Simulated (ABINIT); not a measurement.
## How slowly RPA converges: RbCl (Fm-3m)

Aim: the RPA correlation energy of RbCl (Fm-3m) as bands and response cutoff rise.

Program: ABINIT 10.8.3. Level of theory: LDA and many-body steps on it, plane waves. Results are calculated unless marked as measured.

The database entry behind the starting cell differs from later determinations by our own check (about 0.5 % short), so it need not match the best structure at ambient conditions.

## (1) Set-up

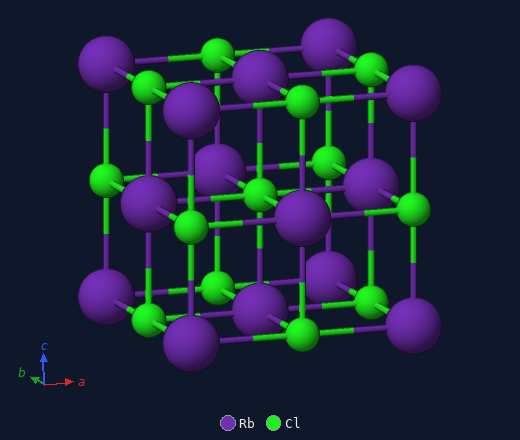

The cell as given, slightly off an axis (rubidium purple, chlorine green). This picture shows the conventional cell, with its axes. Some periodic images of atoms are drawn too.

Coordinates:

```cif
data_structure
_symmetry_space_group_name_H-M 'Fm-3m'
_symmetry_Int_Tables_number 225
_cell_length_a 6.5480
_cell_length_b 6.5480
_cell_length_c 6.5480
_cell_angle_alpha 90.000
_cell_angle_beta 90.000
_cell_angle_gamma 90.000
_cell_volume 280.75
loop_
_atom_site_label
_atom_site_type_symbol
_atom_site_symmetry_multiplicity
_atom_site_Wyckoff_symbol
_atom_site_fract_x
_atom_site_fract_y
_atom_site_fract_z
_atom_site_occupancy
Rb1 Rb 4 a 0.00000 0.00000 0.00000 1
Cl1 Cl 4 b 0.50000 0.00000 0.00000 1
```

The cell and positions come from the Crystallography Open Database and are kept as given unless a step says otherwise.

## (2) Empty states on the mesh, 4×4×4 mesh, 608 bands

This step: ABINIT 10.8.3; DFT, LDA, plane waves, norm-conserving pseudopotentials.

The sums over transitions need many empty states on a uniform mesh; this step solves for them.

run.abi

```
acell 3*1.0 Angstrom
rprim 
  0.000000000000 3.274000000000 3.274000000000
  3.274000000000 0.000000000000 3.274000000000
  3.274000000000 3.274000000000 -0.000000000000
ntypat 2
znucl 37 17
natom 2
typat 1 2
xred 
  0.000000000000 0.000000000000 0.000000000000
  0.500000000000 0.500000000000 0.500000000000
pp_dirpath "pseudos"
pseudos "Rb.upf, Cl.upf"
ecut 24
ngkpt 4 4 4
nshiftk 1
shiftk 0 0 0
kptopt 1
chksymbreak 0
irdden 1
istwfk *1
nband 608
prtvol 0
optdriver 6
gwr_task "HDIAGO"
paral_kgb 0
occopt 1
indata_prefix "in"
outdata_prefix "out"
tmpdata_prefix "tmp"
```

Launch:

```console
> OMP_NUM_THREADS=1 mpirun -n 4 abinit run.abi > log
```

Log:

```text
.Version 10.8.3 of ABINIT. v10.8.2 released Aug 2026.

 Symmetries : space group Fm -3 m (#225); Bravais cF (face-center cubic)
[... echo of the input left out ...]
== DATASET  1 ==================================================================
-   mpi_nproc: 4, omp_nthreads: 1 (-1 if OMP is not activated)

--- !DatasetInfo
iteration_state: {dtset: 1, }
dimensions: {natom: 2, nkpt: 8, mband: 608, nsppol: 1, nspinor: 1, nspden: 1, mpw: 2698, }
cutoff_energies: {ecut:  24.0, pawecutdg:  -1.0, }
electrons: {nelect:   1.60000000E+01, charge:   0.00000000E+00, occopt:   1.00000000E+00, tsmear:   1.00000000E-02, }

.Using double precision arithmetic; gwpc =  8

- Reading GS density from: in_DEN

--- Pseudopotential description ------------------------------------------------
- Rb Generated using ONCVPSP code by D. R. Hamann
- 37.00000   9.00000  180309                  znucl, zion, pspdat
12 -1012 2 -1 2226                            pspcod,pspxc,lmax,lloc,mmax
     nproj     2     2     2
  pspatm : epsatm=   34.43095479
         --- l  ekb(1:nproj) -->
             0    9.016699   -0.508289
             1    3.217695   -0.387021
             2    1.152608   -1.054299
 pspatm: atomic psp has been read  and splines computed

- Cl Generated using ONCVPSP code by D. R. Hamann
- 17.00000   7.00000  180309                  znucl, zion, pspdat
12 -1012 2 -1 1016                            pspcod,pspxc,lmax,lloc,mmax
     nproj     2     2     2
  pspatm : epsatm=    8.88507506
         --- l  ekb(1:nproj) -->
             0    8.195043    0.715728
             1    3.854313    1.104197
             2   -2.920207   -0.831515
 pspatm: atomic psp has been read  and splines computed

   6.93056478E+02                                ecore*ucvol(ha*bohr**3)
--------------------------------------------------------------------------------

 Total charge density [el/Bohr^3]
)     Maximum=    3.1774E-01  at reduced coord.    0.1000    0.8750    0.9750
)     Minimum=    7.0998E-04  at reduced coord.    0.2500    0.2500    0.2500
   Integrated=    1.6000E+01
- WARNING: Using ScaLAPACK for diagonalization, but ELPA library is highly recommended for both efficiency and memory reasons.
- WARNING: Using ScaLAPACK for diagonalization, but ELPA library is highly recommended for both efficiency and memory reasons.

 === KS gaps after direct diagonalization ===
 Direct band gap semiconductor
 Fundamental gap:     4.595 (eV)
   VBM:    -1.612 (eV) at k: [ 0.0000E+00,  0.0000E+00,  0.0000E+00]
   CBM:     2.983 (eV) at k: [ 0.0000E+00,  0.0000E+00,  0.0000E+00]
 Direct gap:         4.595 (eV) at k: [ 0.0000E+00,  0.0000E+00,  0.0000E+00]

== END DATASET(S) ==============================================================
================================================================================

 -outvars: echo values of variables after computation  --------
           etotal      0.0000000000E+00
            nband         608
             nkpt           8
          spgroup         225
 [... the other variables as echoed above ...]

 Calculation completed.
```

It took 16 s on 4 MPI ranks of AMD EPYC 9R45, shared host; peak memory 1.9 GiB; 61 s of CPU time.

This step gave:

- gap: 4.595 eV
- k of the valence top: 0, 0, 0
- k of the conduction bottom: 0, 0, 0
- least direct gap: 4.595 eV
- k points computed: 8
- lowest point of the top converged band, above the valence top: 234.0127 eV

On this mesh the gap is 4.595 eV.

The density comes from a self-consistent run that is not shown.

## (3) RPA energy: 4×4×4 mesh, 105 bands, screening to 87.1 eV

The RPA dielectric matrix is built and inverted for each q.

This step: RPA screening on LDA, plane waves, norm-conserving pseudopotentials.

run.abi: that of step 2 with these lines changed.

```diff
@@ -20,10 +20,15 @@
 chksymbreak 0
-irdden 1
 istwfk *1
-nband 608
-prtvol 0
-optdriver 6
-gwr_task "HDIAGO"
-paral_kgb 0
 occopt 1
+irdwfk 1
+optdriver 3
+nband 105
+ecuteps 3.2
+inclvkb 2
+awtr 1
+symchi 1
+gwcalctyp 1
+nfreqre 0
+nfreqim 8
+gwrpacorr 1
 indata_prefix "in"
```

Log:

```text
.Version 10.8.3 of ABINIT. v10.8.2 released Aug 2026.

 Symmetries : space group Fm -3 m (#225); Bravais cF (face-center cubic)
[... echo of the input left out ...]
== DATASET  1 ==================================================================
-   mpi_nproc: 4, omp_nthreads: 1 (-1 if OMP is not activated)

--- !DatasetInfo
iteration_state: {dtset: 1, }
dimensions: {natom: 2, nkpt: 8, mband: 105, nsppol: 1, nspinor: 1, nspden: 1, mpw: 2698, }
cutoff_energies: {ecut:  24.0, pawecutdg:  -1.0, }
electrons: {nelect:   1.60000000E+01, charge:   0.00000000E+00, occopt:   1.00000000E+00, tsmear:   1.00000000E-02, }

 SCREENING: Calculation of the susceptibility and dielectric matrices

 Based on a program developped by R.W. Godby, V. Olevano, G. Onida, and L. Reining.
 Incorporated in ABINIT by V. Olevano, G.-M. Rignanese, and M. Torrent.
.Using double precision arithmetic ; gwpc =  8

[... cell and pseudopotentials left out ...]
--------------------------------------------------------------------------------

 ==== K-mesh for the wavefunctions ====
 Number of points in the irreducible wedge :     8
[... list of points left out ...]
 Together with 48 symmetry operations and time-reversal symmetry
 yields    64 points in the full Brillouin Zone.

 ==== Q-mesh for the screening function ====
 Number of points in the irreducible wedge :     8
[... list of points left out ...]
 Together with 48 symmetry operations and time-reversal symmetry
 yields    64 points in the full Brillouin Zone.

 setmesh: FFT mesh size selected  =    27x   27x   27
          total number of points  =        19683

 vcoul_init : cutoff-mode = AUXILIARY_FUNCTION
 q-points for optical limit:   1
     1)      0.000010    0.000020    0.000030

- screening: taking advantage of time-reversal symmetry
- Maximum band index for partially occupied states nbvw = 8
- Remaining bands to be divided among processors   nbcw = 97
- Number of bands treated by each node ~24

 Number of electrons calculated from density =   16.0000; Expected =   16.0000
 average of density, n =  0.033780
 r_s =    1.9190
 omega_plasma =   17.7290 [eV]

 calculating chi0 at frequencies [eV] :
  1    0.000000E+00    0.000000E+00
  2    0.000000E+00    1.343289E+03
  3    0.000000E+00    2.404413E+02
[...]
8    0.000000E+00    3.079585E+00
  9    0.000000E+00    5.512287E-01

--------------------------------------------------------------------------------
  q-point number  1        q = ( 0.000000, 0.000000, 0.000000) [r.l.u.]
--------------------------------------------------------------------------------
[... chi0 elements left out ...]
  [... further frequencies ...]

 For q-point:  0.000010 0.000020 0.000030
  dielectric constant =   2.3117
  dielectric constant without local fields =   2.7358

  Average fulfillment of the sum rule on Im[epsilon] for q-point    1 :     78.68  [%]
[... wings left out ...]
  q-point number  2        q = ( 0.250000, 0.000000, 0.000000) [r.l.u.]
--------------------------------------------------------------------------------
[... chi0 elements left out ...]
  [... further frequencies ...]

  Average fulfillment of the sum rule on Im[epsilon] for q-point    2 :     86.38  [%]

 [... 6 further q-points ...]
```

Elapsed: 10 s, on 4 MPI ranks; peak memory 0.72 GiB; 40 s of CPU time.

Numbers from this step:

| Property | Result |
| --- | --- |
| ε∞ with local fields, on this mesh, along the program's q direction | 2.312 |
| the same without local fields | 2.736 |
| plasma frequency | 17.73 eV |
| plane waves in the screening matrix | 137 |
| RPA correlation energy | -14.54 eV |

Local fields lower ε∞ by 16 %.

## (4) RPA energy: 4×4×4 mesh, 217 bands, screening to 144.2 eV

run.abi: that of step 3 with these lines changed.

```diff
@@ -24,4 +24,4 @@
 optdriver 3
-nband 105
-ecuteps 3.2
+nband 217
+ecuteps 5.3
 inclvkb 2
```

Log:

```text
.Version 10.8.3 of ABINIT. v10.8.2 released Aug 2026.

 Symmetries : space group Fm -3 m (#225); Bravais cF (face-center cubic)
[... echo of the input left out ...]
== DATASET  1 ==================================================================
-   mpi_nproc: 4, omp_nthreads: 1 (-1 if OMP is not activated)

--- !DatasetInfo
iteration_state: {dtset: 1, }
dimensions: {natom: 2, nkpt: 8, mband: 217, nsppol: 1, nspinor: 1, nspden: 1, mpw: 2698, }
cutoff_energies: {ecut:  24.0, pawecutdg:  -1.0, }
electrons: {nelect:   1.60000000E+01, charge:   0.00000000E+00, occopt:   1.00000000E+00, tsmear:   1.00000000E-02, }

 SCREENING: Calculation of the susceptibility and dielectric matrices

 Based on a program developped by R.W. Godby, V. Olevano, G. Onida, and L. Reining.
 Incorporated in ABINIT by V. Olevano, G.-M. Rignanese, and M. Torrent.
.Using double precision arithmetic ; gwpc =  8

[... cell and pseudopotentials left out ...]
--------------------------------------------------------------------------------

 ==== K-mesh for the wavefunctions ====
 Number of points in the irreducible wedge :     8
[...]
- Number of bands treated by each node ~52

 Number of electrons calculated from density =   16.0000; Expected =   16.0000
 average of density, n =  0.033780
 r_s =    1.9190
 omega_plasma =   17.7290 [eV]

 calculating chi0 at frequencies [eV] :
  1    0.000000E+00    0.000000E+00
  2    0.000000E+00    1.343289E+03
  3    0.000000E+00    2.404413E+02
[...]
8    0.000000E+00    3.079585E+00
  9    0.000000E+00    5.512287E-01

--------------------------------------------------------------------------------
  q-point number  1        q = ( 0.000000, 0.000000, 0.000000) [r.l.u.]
--------------------------------------------------------------------------------
[... chi0 elements left out ...]
  [... further frequencies ...]

 For q-point:  0.000010 0.000020 0.000030
  dielectric constant =   2.3103
  dielectric constant without local fields =   2.7368

  Average fulfillment of the sum rule on Im[epsilon] for q-point    1 :     88.46  [%]
[... wings left out ...]
  q-point number  2        q = ( 0.250000, 0.000000, 0.000000) [r.l.u.]
--------------------------------------------------------------------------------
[... chi0 elements left out ...]
  [... further frequencies ...]

  Average fulfillment of the sum rule on Im[epsilon] for q-point    2 :     91.72  [%]

 [... 6 further q-points ...]
```

The job ended after 36 s (4 MPI ranks; peak memory 1.3 GiB).

Numbers from this step:

| Quantity | Value |
| --- | --- |
| ε∞ with local fields, on this mesh, along the program's q direction | 2.310 |
| the same without local fields | 2.737 |
| plasma frequency | 17.73 eV |
| plane waves in the screening matrix | 283 |
| RPA correlation energy | -18.39 eV |

## (5) RPA energy: 4×4×4 mesh, 392 bands, screening to 215 eV

run.abi: that of step 4 with these lines changed.

```diff
@@ -24,4 +24,4 @@
 optdriver 3
-nband 217
-ecuteps 5.3
+nband 392
+ecuteps 7.9
 inclvkb 2
```

Log:

```text
.Version 10.8.3 of ABINIT. v10.8.2 released Aug 2026.

 Symmetries : space group Fm -3 m (#225); Bravais cF (face-center cubic)
[... echo of the input left out ...]
== DATASET  1 ==================================================================
-   mpi_nproc: 4, omp_nthreads: 1 (-1 if OMP is not activated)

--- !DatasetInfo
iteration_state: {dtset: 1, }
dimensions: {natom: 2, nkpt: 8, mband: 392, nsppol: 1, nspinor: 1, nspden: 1, mpw: 2698, }
cutoff_energies: {ecut:  24.0, pawecutdg:  -1.0, }
[...]
[... chi0 elements left out ...]
  [... further frequencies ...]

 For q-point:  0.000010 0.000020 0.000030
  dielectric constant =   2.3098
  dielectric constant without local fields =   2.7370

  Average fulfillment of the sum rule on Im[epsilon] for q-point    1 :     93.27  [%]
[... wings left out ...]
  q-point number  2        q = ( 0.250000, 0.000000, 0.000000) [r.l.u.]
--------------------------------------------------------------------------------
[... chi0 elements left out ...]
  [... further frequencies ...]

  Average fulfillment of the sum rule on Im[epsilon] for q-point    2 :     94.63  [%]

 [... 6 further q-points ...]
```

It took 4.1 min on 4 MPI ranks; peak memory 2.4 GiB.

This step gave:

```
ε∞ with local fields, on this mesh, along the program's q direction : 2.310
the same without local fields                                       : 2.737
plasma frequency                                                    : 17.73 eV
plane waves in the screening matrix                                 : 531
RPA correlation energy                                              : -20.70 eV
```

## (6) RPA energy: 4×4×4 mesh, 600 bands, screening to 288.4 eV

run.abi: that of step 5 with these lines changed.

```diff
@@ -24,4 +24,4 @@
 optdriver 3
-nband 392
-ecuteps 7.9
+nband 600
+ecuteps 10.6
 inclvkb 2
```

Log:

```text
.Version 10.8.3 of ABINIT. v10.8.2 released Aug 2026.

 Symmetries : space group Fm -3 m (#225); Bravais cF (face-center cubic)
[... echo of the input left out ...]
== DATASET  1 ==================================================================
-   mpi_nproc: 4, omp_nthreads: 1 (-1 if OMP is not activated)

--- !DatasetInfo
iteration_state: {dtset: 1, }
dimensions: {natom: 2, nkpt: 8, mband: 600, nsppol: 1, nspinor: 1, nspden: 1, mpw: 2698, }
cutoff_energies: {ecut:  24.0, pawecutdg:  -1.0, }
[...]
[... chi0 elements left out ...]
  [... further frequencies ...]

 For q-point:  0.000010 0.000020 0.000030
  dielectric constant =   2.3098
  dielectric constant without local fields =   2.7371

  Average fulfillment of the sum rule on Im[epsilon] for q-point    1 :     95.49  [%]
[... wings left out ...]
  q-point number  2        q = ( 0.250000, 0.000000, 0.000000) [r.l.u.]
--------------------------------------------------------------------------------
[... chi0 elements left out ...]
  [... further frequencies ...]

  Average fulfillment of the sum rule on Im[epsilon] for q-point    2 :     96.06  [%]

 [... 6 further q-points ...]
```

Run time: 14 min. Hardware: 4 MPI ranks; peak memory 3.6 GiB; 54 min of CPU time.

Numbers from this step:

| Quantity | Value |
| --- | --- |
| ε∞ with local fields, on this mesh, along the program's q direction | 2.310 |
| the same without local fields | 2.737 |
| plasma frequency | 17.73 eV |
| plane waves in the screening matrix | 749 |
| RPA correlation energy | -21.66 eV |

## (7) RPA energy: 4×4×4 mesh, 217 bands, screening to 136.1 eV, 14 frequencies

run.abi: that of step 6 with these lines changed.

```diff
@@ -24,4 +24,4 @@
 optdriver 3
-nband 600
-ecuteps 10.6
+nband 217
+ecuteps 5
 inclvkb 2
@@ -31,3 +31,3 @@
 nfreqre 0
-nfreqim 8
+nfreqim 14
 gwrpacorr 1
```

Log:

```text
.Version 10.8.3 of ABINIT. v10.8.2 released Aug 2026.

 Symmetries : space group Fm -3 m (#225); Bravais cF (face-center cubic)
[... echo of the input left out ...]
== DATASET  1 ==================================================================
-   mpi_nproc: 4, omp_nthreads: 1 (-1 if OMP is not activated)

--- !DatasetInfo
iteration_state: {dtset: 1, }
dimensions: {natom: 2, nkpt: 8, mband: 217, nsppol: 1, nspinor: 1, nspden: 1, mpw: 2698, }
cutoff_energies: {ecut:  24.0, pawecutdg:  -1.0, }
[...]
[... chi0 elements left out ...]
  [... further frequencies ...]

 For q-point:  0.000010 0.000020 0.000030
  dielectric constant =   2.3109
  dielectric constant without local fields =   2.7368

  Average fulfillment of the sum rule on Im[epsilon] for q-point    1 :     88.68  [%]
[... wings left out ...]
  q-point number  2        q = ( 0.250000, 0.000000, 0.000000) [r.l.u.]
--------------------------------------------------------------------------------
[... chi0 elements left out ...]
  [... further frequencies ...]

  Average fulfillment of the sum rule on Im[epsilon] for q-point    2 :     91.81  [%]

 [... 6 further q-points ...]
```

Wall time 41 s (4 MPI ranks); peak memory 1.1 GiB.

This step gave:

```
ε∞ with local fields, on this mesh, along the program's q direction : 2.311
the same without local fields                                       : 2.737
plasma frequency                                                    : 17.73 eV
plane waves in the screening matrix                                 : 259
RPA correlation energy                                              : -18.19 eV
```

## (8) The rungs together

Times are wall times on 4 MPI ranks of AMD EPYC 9R45, shared host, good to a factor of about two.

```tsv
bands	cutoff (eV)	plane waves	frequencies	E_c (eV/atom)	time
105	87.1	137	8	-7.272	10 s
217	144.2	283	8	-9.197	36 s
392	215	531	8	-10.351	4.1 min
600	288.4	749	8	-10.829	14 min
217	136.1	259	14	-9.093	41 s
```

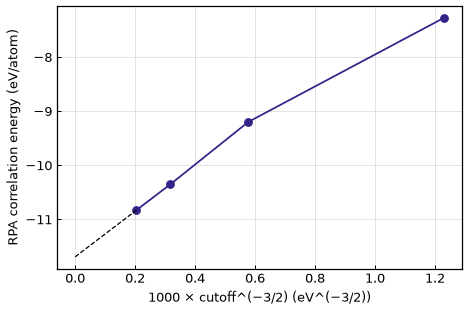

Correlation energy against the cutoff to the power −3/2; dashed, the line to the limit.

## (9) Results

| Quantity | Value |
| --- | --- |
| 4×4×4 mesh, 105 bands, screening to 87.1 eV | -7.272 eV/atom |
| 4×4×4 mesh, 217 bands, screening to 144.2 eV | -9.197 eV/atom |
| 4×4×4 mesh, 392 bands, screening to 215 eV | -10.351 eV/atom |
| 4×4×4 mesh, 600 bands, screening to 288.4 eV | -10.829 eV/atom |
| limit by the two highest rungs | -11.69 eV/atom |

In words: Rows off the diagonal of bands and cutoff are checks and stay out of the ladder. The energy is still falling: −0.477 eV/atom over the last rung. A line in cutoff^(−3/2) puts the limit near -11.69 eV/atom, 8 % beyond the top rung; the pair below gives -11.76, so the estimate is rough. The value holds the valence electrons of these pseudopotentials alone, on one mesh; differences between structures converge far faster than the total.

[Paths, hosts, dates, memory and timing lines, banners, echoed tables and standing remarks are left out of the program output.]

[Logs are printed without paths, hosts, clocks, repeated set-up lines and the standing remarks that a program may print on its own settings, such as how far it seeks lower states.]

[Runs of the session that timed out or met a known fault of the program may be left out.]

[Hosts, paths, dates, database ids (printed as entryN), source tags and the programs' standing remarks are cut or masked in the printed files.]

[G0W0 gaps are taken among the corrected bands and points alone; a level outside them can change the order at an edge.]

[Where the unnamed code stands beside ABINIT at settings called matched, ABINIT's density can come from a denser mesh and the files from another edition; pairs whose starting gaps differed by over 0.03 eV were left out, so agreement reads better than it is.]
